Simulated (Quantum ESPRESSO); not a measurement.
The system is Pd (Fm-3m), space group Fm-3m.

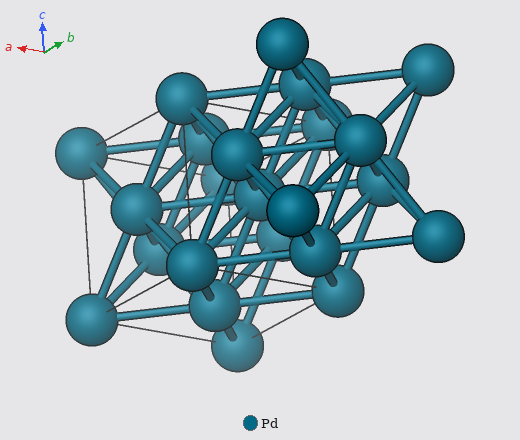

The structure (palladium blue). 1×2×1 conventional cells are drawn. Some periodic images of atoms are drawn too.

Symmetry: Fm-3m, No. 225, cubic system. The conventional cell has a = 3.870 Å, b = 3.870 Å, c = 3.870 Å, α = 90.00°, β = 90.00°, γ = 90.00°. Nearest to Pd lie 12 Pd at 2.74 Å.

```
CELL_PARAMETERS angstrom
0.00000 1.93484 1.93484
1.93484 0.00000 1.93484
1.93484 1.93484 0.00000
ATOMIC_POSITIONS crystal
Pd 0.00000 0.00000 0.00000
```

Method: DFT PBEsol, scalar-relativistic, plane waves, PseudoDojo 0.4.1 norm-conserving pseudopotentials (Quantum ESPRESSO 7.5). Run with cutoff 1115.7 eV, cold occupations, smearing width 0.2721 eV, n Wannier 9, projections Pd: s;p;d, frozen window top 2.5 eV over the Fermi level, coarse k mesh 8×8×8, 4×4×4 q-mesh, 12×12×12 k-mesh, fine q mesh 16×16×16, fine mesh 32×32×32, delta width 0.1 eV, window 0.41 eV. The q mesh of ph.x (4×4×4), the k mesh and smearing of the ground state (12×12×12) and EPW's coarse k mesh (8×8×8) were not varied. Only scattering by harmonic phonons counts; impurities, grain boundaries and thermal expansion are left out, and μ* is typed.

In doubt: a PseudoDojo file used here is known to give poor structures and forces, which bears on pressures, cells, forces and phonons.

Q: Predict the a2F against phonon energy.

λ = 2∫α²F(ω)/ω dω weights soft modes most: the lower half of the spectrum holds 33 % of the area but 49 % of λ. Twice the integral of α²F/ω over this curve gives λ = 0.38, half of it from below 14.7 meV. The most distinct maxima of the a2F lie at 15.7 and 26.1 meV, the highest at 15.7 meV.

The a2F has structure finer than the step of the table below, so its rows give means over 2 meV, whole bins alone (the curve runs from 0.065 to 32.4 meV). Peaks (meV: height): 15.7: 0.251, 26.1: 0.117.

The a2F by phonon energy; means over each step:

```tsv
phonon energy (meV)	a2F
2	0.00374
4	0.0137
6	0.0322
8	0.0557
10	0.0882
12	0.130
14	0.198
16	0.234
18	0.191
20	0.123
22	0.0855
24	0.0474
26	0.103
28	0.0469
30	0.00271
```

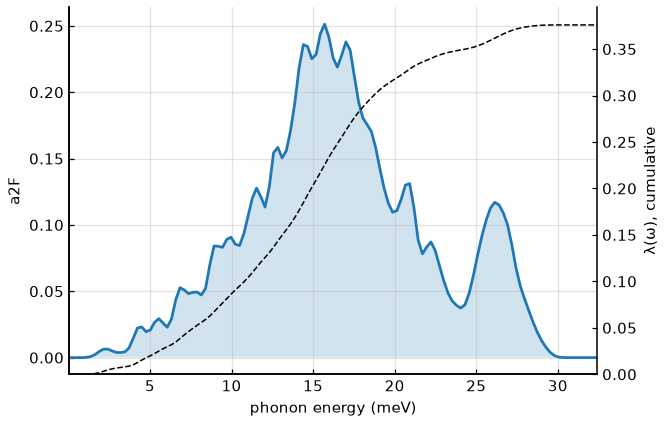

A2F against phonon energy. The dashed line is the running λ.

Measured cost of this study's runs, whether or not they are used above (PBEsol, Pd, 1 atom, cutoff 1115.7 eV), all on 8 MPI ranks of Arm Neoverse N1, shared host:

| program | run | k-mesh | q-mesh | fine q-mesh | dense mesh | runs | wall time |
| --- | --- | --- | --- | --- | --- | --- | --- |
| Quantum ESPRESSO's pw.x | cell relaxation | 12×12×12 | – | – | – | 1 | 16 s |
| Quantum ESPRESSO's pw.x | SCF | 12×12×12 | – | – | – | 1 | 5.1 s |
| Quantum ESPRESSO's ph.x | phonons by linear response | 12×12×12 | 4×4×4 | – | – | 1 | 24 min |
| Quantum ESPRESSO's pw.x | bands at fixed density | – | – | – | – | 1 | 5.2 s |
| Quantum ESPRESSO's pw.x | states at fixed density | 8×8×8 | – | – | – | 1 | 47 s |
| Quantum ESPRESSO's epw.x | Wannier functions and couplings on the coarse meshes | 8×8×8 | 4×4×4 | – | – | 1 | 10 min |
| Quantum ESPRESSO's epw.x | Eliashberg function and coupling | 8×8×8 | 4×4×4 | 10×10×10 | 20×20×20 | 1 | 5.7 min |
| Quantum ESPRESSO's epw.x | resistivity from the Boltzmann equation | 8×8×8 | 4×4×4 | 12×12×12 | 24×24×24 | 1 | 6.8 min |
| Quantum ESPRESSO's epw.x | resistivity from the Boltzmann equation (altered settings) | 8×8×8 | 4×4×4 | 16×16×16 | 16×16×16 | 1 | 8.7 min |
| Quantum ESPRESSO's epw.x | resistivity from the Boltzmann equation | 8×8×8 | 4×4×4 | 16×16×16 | 32×32×32 | 1 | 18 min |
| Quantum ESPRESSO's epw.x | Eliashberg function and coupling | 8×8×8 | 4×4×4 | 16×16×16 | 32×32×32 | 2 | 20 to 25 min each |

Each time is that of one step. Some steps read the files of earlier runs, which need not all be listed here.

[The logs of pw.x and epw.x are selected lines.]

[Logs are printed without paths, hosts, clocks, repeated set-up lines and the standing remarks that a program may print on its own settings, such as how far it seeks lower states.]

[Hosts, paths, dates, database ids (printed as entryN), source tags and the programs' standing remarks are cut or masked in the printed files.]
